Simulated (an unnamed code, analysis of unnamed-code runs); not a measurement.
## SiC (P6_3mc):V_Si-V_C (Si site 2) axial, thermodynamic levels from a 96-atom cell

Charge states of V_Si-V_C (Si site 2) axial in SiC (P6_3mc), set against the band edges. Model: a cell of 96 host atoms with 1 Si and 1 C taken out.

Main program and level: unnamed code; place-levels on PBE runs: charge-transition levels and formation energies with image-charge correction and potential alignment at the atomic sites.

The experiments to compare with:

For SiC, 4H polytype (bulk crystal), “Local vibrational modes of Si vacancy spin qubits in SiC” (2020, arxiv:2002.00067) quotes earlier work: band gap (experimental band gap quoted from earlier work) 3.2 eV [Literature value quoted in passing in the theory part; rounded, temperature not stated].

## 1. The starting structure

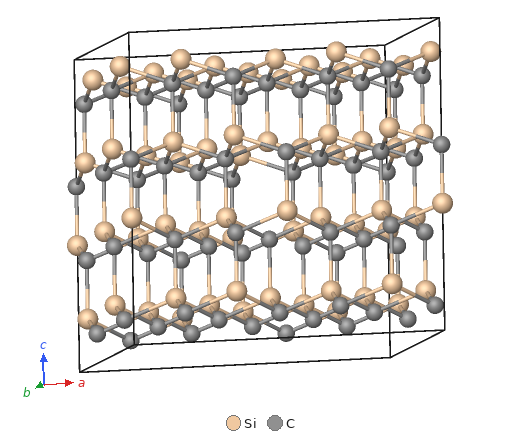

The cell as given, slightly off an axis (silicon light orange, carbon grey). Some periodic images of atoms are drawn too.

The cell holds 94 atoms: 47 Si and 47 C. Its edges and angles: a = 10.718 Å, b = 10.718 Å, c = 10.129 Å, α = 90.0°, β = 90.0°, γ = 120.0°. It derives from SiC (space group P6_3mc). Nearest the centre at fractional (0.667, 0.500, 0.844): Si59 at 2.38 Å, Si83 at 2.38 Å, Si81 at 2.38 Å, C65 at 2.39 Å, C89 at 2.39 Å, C87 at 2.39 Å, C46 at 3.24 Å, C72 at 3.24 Å.

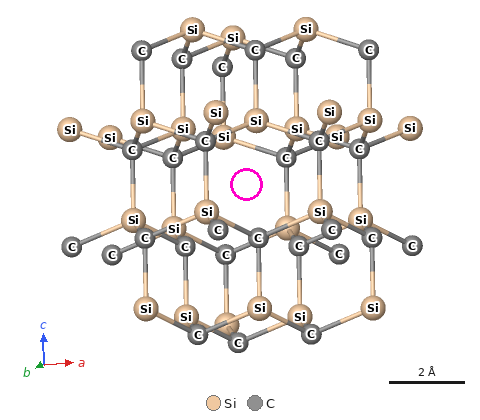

The atoms within 5 Å of the centre. A ring marks the centre wherever it is empty.

Screening for the image-charge correction: ε∞ = (7.02, 7.02, 7.32), ε0 = (10.34, 10.34, 11.03), from a response run on this crystal (DFPT, PBE) at that run's own cell.

The cell's shortest repeat is 10.1 Å.

## 2. What was run first

Levels follow from differences of total energies between charge states, each relaxed by itself.

Random displacements of about 0.05 Å break the site symmetry at the start, so that the relaxation can reach a distorted minimum if there is one. Forces are taken at the zone centre alone. The cell holds 1 electron more than the neutral one, with a uniform background that keeps it neutral on the whole. The electron count is odd, so at least one spin is unpaired; this run locks the moment at 1 μB.

The sampling was tested on the host first: at the k-points planned (1x1x1 Gamma-centred) its energy lies 0.010 eV an atom from the dense-mesh value, under the bound of 0.02 eV set for this test; that bounds the host's error, not the defect's.

One state's input; the others differ in charge, spin, start and seed, and in occupations where the table says so.

qm1_M1.relax_smeared/input.yaml reads:

```yaml
crystal:
  lattice:
    - [4.64120669, 2.67960199, 0.0]
    - [-4.64120674, 2.6796019, 0.0]
    - [0.0, 0.0, 10.12919782]
  atoms:
    - { symbol: Si, position: [0.0, 0.0, 0.49984857] }
    - { symbol: Si, position: [0.33333333, 0.66666667, 0.49984857] }
    - { symbol: Si, position: [0.66666667, 0.33333333, 0.49984857] }
    - { symbol: Si, position: [0.0, 0.66666667, 0.24990381] }
    - { symbol: Si, position: [0.33333333, 0.33333333, 0.24990381] }
    - { symbol: Si, position: [0.66666667, 0.0, 0.24990381] }
    - { symbol: Si, position: [0.0, 0.33333333, 0.74990381] }
    - { symbol: Si, position: [0.33333333, 0.0, 0.74990381] }
    - { symbol: Si, position: [0.66666667, 0.66666667, 0.74990381] }
    - { symbol: Si, position: [0.0, 0.0, 0.99984857] }
    - { symbol: Si, position: [0.33333333, 0.66666667, 0.99984857] }
    - { symbol: Si, position: [0.66666667, 0.33333333, 0.99984857] }
    - { symbol: C, position: [0.0, 0.0, 0.18730338] }
    - { symbol: C, position: [0.33333333, 0.66666667, 0.18730338] }
    - { symbol: C, position: [0.66666667, 0.33333333, 0.18730338] }
    - { symbol: C, position: [0.0, 0.0, 0.68730338] }
    - { symbol: C, position: [0.33333333, 0.66666667, 0.68730338] }
    - { symbol: C, position: [0.66666667, 0.33333333, 0.68730338] }
    - { symbol: C, position: [0.0, 0.66666667, 0.43794423] }
    - { symbol: C, position: [0.33333333, 0.33333333, 0.43794423] }
    - { symbol: C, position: [0.66666667, 0.0, 0.43794423] }
    - { symbol: C, position: [0.0, 0.33333333, 0.93794423] }
    - { symbol: C, position: [0.33333333, 0.0, 0.93794423] }
    - { symbol: C, position: [0.66666667, 0.66666667, 0.93794423] }
  supercell: [2, 2, 1]
  defects: [{ vacancy: 79 }, { vacancy: 94 }]
total_charge: -1
basis:
  ecutwfc: 420
  xc_grid: 2
hamiltonian:
  xc: pbe
kpoints:
  mp_grid: { grid: [1, 1, 1] }
magnetization:
  spin_polarized: true
  initial_magnetization: 1
  spin_locking: { lock_magnetization: hard }
scf:
  occupations: { method: fermi_dirac, width: 0.01 }
  max_iter: 60
output:
  forces: true
  charged_corrections:
    epsilon: [7.02, 7.02, 7.32]
    static_epsilon: [10.34, 10.34, 11.03]
    defect_position: [0.666667, 0.5, 0.843928]
relax:
  f_tol: 0.01
  max_steps: 80
  random_displacement: { amplitude: 0.05, seed: 6172 }
checkpoint:
  write: "../qm1_M1.relax_smeared.run"
  compress: false
  write_wavefunctions: true
  write_every: 100000
```

Command:

```console
dft run input.yaml --threads 4 --pin off --max-ram 14131MiB --backend cpu --events-out ev --progress --plain --runs-dir out
```

The run of this state that the levels use, under PBE:

qm1_M1.point/input.yaml reads:

```yaml
crystal:
  checkpoint: "../qm1_M1.relax_smeared.run"
  host: checkpoint
total_charge: -1
basis:
  ecutwfc: 420
  xc_grid: 2
hamiltonian:
  xc: pbe
kpoints:
  mp_grid: { grid: [1, 1, 1] }
magnetization:
  spin_polarized: true
  initial_magnetization: 1
  spin_locking: { lock_magnetization: hard }
scf:
  occupations: { method: fermi_dirac, width: 0.01 }
  max_iter: 60
output:
  forces: true
  eigenvalues: true
  charged_corrections:
    epsilon: [7.02, 7.02, 7.32]
    static_epsilon: [10.34, 10.34, 11.03]
    defect_position: [0.666667, 0.5, 0.843928]
  eigenstates: { localisation: true }
  populations: true
  efg: {}
  band_densities: [{ bands: [v1, v1] }, { bands: [c1, c1] }]
  write_density: true
  write_potential: true
  volumetric_format: npy
checkpoint:
  read: "../qm1_M1.relax_smeared.run"
  write: "../qm1_M1.point.run"
  compress: false
  write_wavefunctions: false
  write_every: 100000
```

Relaxations under PBE at the zone centre alone; times on 4 threads of Arm Neoverse V2, shared host:

```tsv
charge	moment (μB)	occupations	outcome	steps	largest displacement against the far atoms (Å)	time
0	2	fermi-dirac	converged	6	0.13	79 s
−1	1	fermi-dirac	converged	6	0.15	1.8 min
+1	1	fermi-dirac	converged	6	0.18	93 s
```

Single points under PBE at the zone centre alone; times on 4 threads of Arm Neoverse V2, shared host:

```tsv
charge	moment (μB)	occupations	outcome	time
0	2	fermi-dirac	converged	31 s
−1	1	fermi-dirac	converged	22 s
+1	1	fermi-dirac	converged	22 s
```

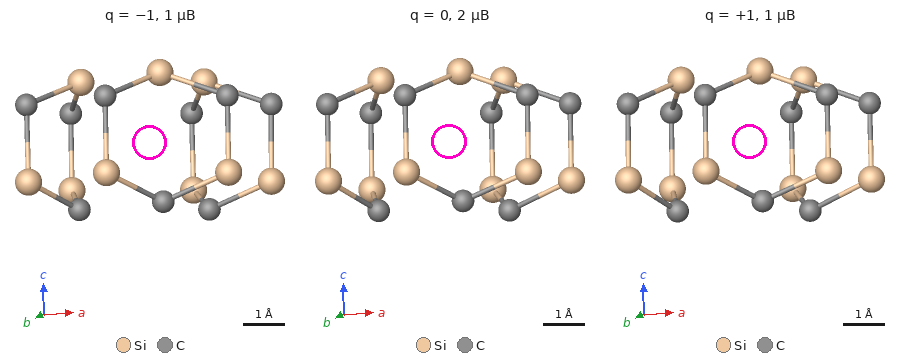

The structures near the centre after relaxation with PBE, by charge. A ring marks the centre wherever it is empty.

Distances (Å) from the ideal centre to the nearest atoms after relaxation with PBE:

```tsv
charge	moment (μB)	1.	2.	3.	4.	5.	6.
−1	1	Si 2.38	Si 2.39	Si 2.39	C 2.47	C 2.47	C 2.53
0	2	Si 2.40	Si 2.41	Si 2.41	C 2.51	C 2.51	C 2.52
+1	1	Si 2.41	Si 2.42	Si 2.43	C 2.55	C 2.55	C 2.56
```

## 3. Placing the levels, PBE

A charged cell interacts with its images and the background, and its potential has another zero than the host's. place-levels removes the first by a point-charge model, screened by the static dielectric constant since the ions have relaxed around the charge, and the second by comparing potentials at atoms far from the defect.

The host is a run of the defect-free crystal in the same cutoffs, grids and k-points, so that basis and sampling errors cancel in part in the differences. Its band edges come from a run of the primitive cell that searches the zone for them. The host is run in a cell of 24 atoms on a matching mesh. Chemical potentials are energies per atom of Si (diamond) and C (diamond), run with the same functional and cutoff. Carbon is taken as diamond, which semilocal functionals can put about 0.1 eV an atom over graphite.

levels.point.yaml reads:

```yaml
host:
  run: host.point.run
  levels_from: { run: edges.point.run }
states: [q0_M2.point.run, qm1_M1.point.run, qp1_M1.point.run]
geometry_from:
  q0_M2.point.run: q0_M2.relax_smeared.run
  qm1_M1.point.run: qm1_M1.relax_smeared.run
  qp1_M1.point.run: qp1_M1.relax_smeared.run
  host.point.run: host.relax.run
chemical_potentials:
  Si:
    energy: -635.809351
    dataset: "<sha256 of the dataset>"
  C:
    energy: -250.807873
    dataset: <sha256 of the dataset>
epsilon: [7.02, 7.02, 7.32]
static_epsilon: [10.34, 10.34, 11.03]
vertical:
  - { from: qm1_M1.point.run, to: qm1_M1.point_neutral.run }
  - { from: qp1_M1.point.run, to: qp1_M1.point_neutral.run }
```

Command:

```console
dft place-levels levels.point.yaml -- --threads 4 --pin off --max-ram 14131MiB
```

Numbers of over 12 decimals in the logs are rounded to 6 here.

The log of the run:

```text
[... repeated set-up lines and file paths are left out, and long positions are rounded to six places ...]
(+1/0) 0.585 eV above the valence edge, 1.635 eV under the conduction edge
(0/-1) 1.565 eV above the valence edge, 0.655 eV under the conduction edge
formation energy of charge +1: +7.155 eV with the Fermi level at the valence edge
formation energy of charge 0: +7.739 eV with the Fermi level at the valence edge
formation energy of charge -1: +9.304 eV with the Fermi level at the valence edge
vertical -1 to 0: no energy, since no alignment is typed
  the change from vertical[0].from (qm1_M1.point.run) to vertical[0].to (qm1_M1.point_neutral.run): by its potential at epsilon [7.02, 7.02, 7.32] it stands at 0.662 0.572 0.712, with an rms radius of about 3.0 Å (2.5 1.5 0.7 Å across the planes of the cell's [...]
vertical +1 to 0: no energy, since no alignment is typed
  the change from vertical[1].from (qp1_M1.point.run) to vertical[1].to (qp1_M1.point_neutral.run): by its potential at epsilon [7.02, 7.02, 7.32] it stands at 0.632 0.500 0.681, with an rms radius of about 2.8 Å (2.1 1.9 0.3 Å across the planes of the cell's [...]
  edges by pbe of host.levels_from (edges.point.run), its mesh sampled to repeats of 30.39 Å (the valence edge -0.005 eV and the conduction edge -0.005 eV from those of the host's own run), gap 2.220 eV; the host is sampled to repeats of 10.13 Å
  the defect's cells are sampled to repeats of 10.13 Å, like sampling
  charge +1: -41698.4401 eV with its correction of -0.174 eV, at epsilon [10.34, 10.34, 11.03], aligned at sites: -0.3688 eV, mean over 40 atomic sites at or beyond 5.06 Å from the defect at [0.6667, 0.5000, 0.8439], with +0.000024 for the charge's moments [...]
  charge 0: +0.105 eV for its dipole among its images, +0.000 omitted
  charge -1: -41677.5586 eV with its correction of +0.681 eV, at epsilon [10.34, 10.34, 11.03], aligned at sites: -0.3130 eV, mean over 40 atomic sites at or beyond 5.06 Å from the defect at [0.6667, 0.5000, 0.8439], with +0.000053 for the charge's moments [...]
  of states[2] (qp1_M1.point.run): it parts from the run at its places by a charge that spreads by about 2.1 Å along one vector (1.6 Å or more is wide), by its potential at epsilon [7.02, 7.02, 7.32], taken for that of held ions (one typed too small widens [...]
  of states[0] (q0_M2.point.run): its only k-point is the zone centre, where a defect's energies can be off by tenths of an eV or more: see "From the zone centre to a mesh" in the quickstart; [...]
  of states[1] (qm1_M1.point.run): it parts from the run at its places by a charge that spreads by about 2.5 Å along one vector (1.6 Å or more is wide), by its potential at epsilon [7.02, 7.02, 7.32], taken for that of held ions (one typed too small widens [...]
  of vertical[0].from (qm1_M1.point.run): its only k-point is the zone centre, where a defect's energies can be off by tenths of an eV or more: see "From the zone centre to a mesh" in the quickstart; [...]
  of vertical[0].to (qm1_M1.point_neutral.run): its only k-point is the zone centre, where a defect's energies can be off by tenths of an eV or more: see "From the zone centre to a mesh" in the quickstart
  of vertical[1].from (qp1_M1.point.run): its only k-point is the zone centre, where a defect's energies can be off by tenths of an eV or more: see "From the zone centre to a mesh" in the quickstart; [...]
  of vertical[1].to (qp1_M1.point_neutral.run): its only k-point is the zone centre, where a defect's energies can be off by tenths of an eV or more: see "From the zone centre to a mesh" in the quickstart
```

It took 0.36 s on 4 threads of Arm Neoverse V2, shared host.

Levels between the charges placed, in eV above the valence top:

```tsv
	gap (eV)	(+1/0)	(0/−1)
PBE	2.22	0.58	1.56
```

Corrections by state:

```tsv
charge	moment (μB)	image terms and alignment (eV)	band filling (eV)	ε used	over the lowest of its charge, as the program ranks them, band filling apart (eV)
+1	1.0	-0.174	-	principal values (10.34, 10.34, 11.03)	0.000
0	2.0	0.105	-	-	0.000
−1	1.0	0.681	-	principal values (10.34, 10.34, 11.03)	0.000
```

The charged structures listed were also run neutral, and place-levels reads from each pair, by the potential or the spins, how wide the charge is by which they differ; that can be the carrier of either run.

```tsv
charge	rms radius (Å)	spread where it is widest against the cell (Å)	wide from (Å)	reading
+1	2.8	2.10	1.61	wide
−1	3.0	2.52	1.61	wide
```

The neutral runs of these pairs need not share the spin of the lowest neutral state, and very wide values only mean spread over the cell.

From the program's caveats on the states, each cut to its opening words:

- charge +1 (1 μB): it parts from the run at its places by a charge that spreads by about 2.1 Å along one vector (1.6 Å or more is wide), by its potential at epsilon [7.02, 7.02, [...]
- charge +1 (1 μB), 0 (2 μB), −1 (1 μB): its only k-point is the zone centre, where a defect's energies can be off by tenths of an eV or more
- charge 0 (2 μB): the far atoms show a dipole or second moment of the defect's charge, for which the correction takes or leaves out 0.105 eV: further moments aren't read, and [...]
- charge 0 (2 μB): flagged: stability check not made
- charge −1 (1 μB): it parts from the run at its places by a charge that spreads by about 2.5 Å along one vector (1.6 Å or more is wide), by its potential at epsilon [7.02, 7.02, [...]
- charge −1 (1 μB): the far atoms show a dipole or second moment of the defect's charge, for which the correction takes or leaves out 0.173 eV: further moments aren't read, and [...]

Chemical potentials of the elements' reference phases, run alike. Formation energies (elemental references), with the Fermi level at the valence top and at the conduction bottom (gap 2.22 eV):

```tsv
charge	at valence top (eV)	at conduction bottom (eV)	correction included (eV)
+1	7.15	9.37	-0.17
0	7.74	7.74	0.11
−1	9.30	7.08	0.68
```

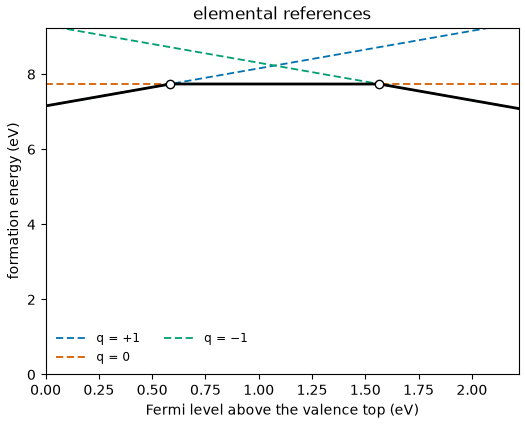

Formation energy against Fermi level; the thick line follows the lowest charge state and circles mark the transition levels.

Charge transition levels, in eV, zero at the valence-band top of the host:

```tsv
	conduction bottom	valence top
V_Si-V_C (Si site 2) axial	2.22	0.00
```

```tsv
	level	energy (eV)
V_Si-V_C (Si site 2) axial	(+1/0)	0.58
V_Si-V_C (Si site 2) axial	(0/−1)	1.56
```

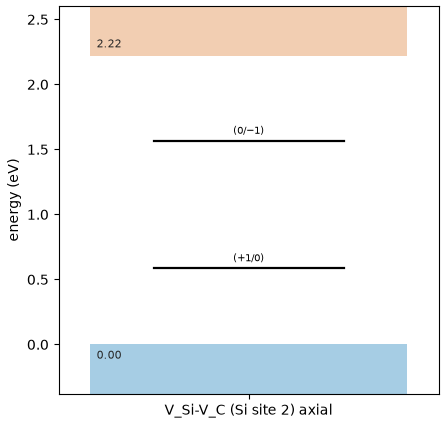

Charge transition levels. Shaded: valence and conduction bands.

## 4. What came out

```
gap of the host                                                             : 2.22 eV (PBE)
level (plus 1/0)                                                            : 0.58 eV above the valence top
level (0/minus 1)                                                           : 1.56 eV above the valence top
lowest of the charges placed, just above the valence top (0.02 eV)          : +1
lowest of the charges placed, just below the conduction bottom (0.02 eV)    : −1
lowest formation energy at mid-gap of the charges run, elemental references : 7.74 eV
```

In words: Of the charges placed (−1, 0 and +1), the lowest changes at 0.58 eV (+1/0) and 1.56 eV (0/−1) above the valence top, in a gap of 2.22 eV. Charges above +1 and below −1 were not placed, so these runs say nothing of levels that involve them. States placed: +1 at 1 μB; 0 at 2 μB; −1 at 1 μB. Other spin states or structures, where not listed, weren't placed. What this leaves open: sampling at the zone centre alone can move energies of charged and open-shell states by tenths of an eV or more in cells of this size; PBE makes the gap too small and tends to spread out bound carriers.

Comparison with the measured values:

| quantity | measured | PBE |
| --- | --- | --- |
| band gap (least gap of the host) (eV) | 3.2 | 2.22 (-0.98 eV) |

Measured values from arxiv:2002.00067 (2020).

How well it matches: The band gap is off by -0.98 eV: a clear miss. Local and semilocal functionals usually give gaps below the measured ones. Zero-point and thermal motion shift the measured gap.

[Logs are printed without paths, hosts, clocks, repeated set-up lines and the standing remarks that a program may print on its own settings, such as how far it seeks lower states.]

[Hosts, paths, dates, database ids (printed as entryN), source tags and the programs' standing remarks are cut or masked in the printed files.]

[Where a table of states has a column of steps, it counts the stored structures, which are thinned; the runs took as many ionic steps or more.]

[A defect's name tells the site on which it was built; relaxed atoms can leave that site.]

[For some hosts the program warned that the k-mesh of the response run may be too coarse for force constants and the static dielectric constant; such warnings are not shown here.]
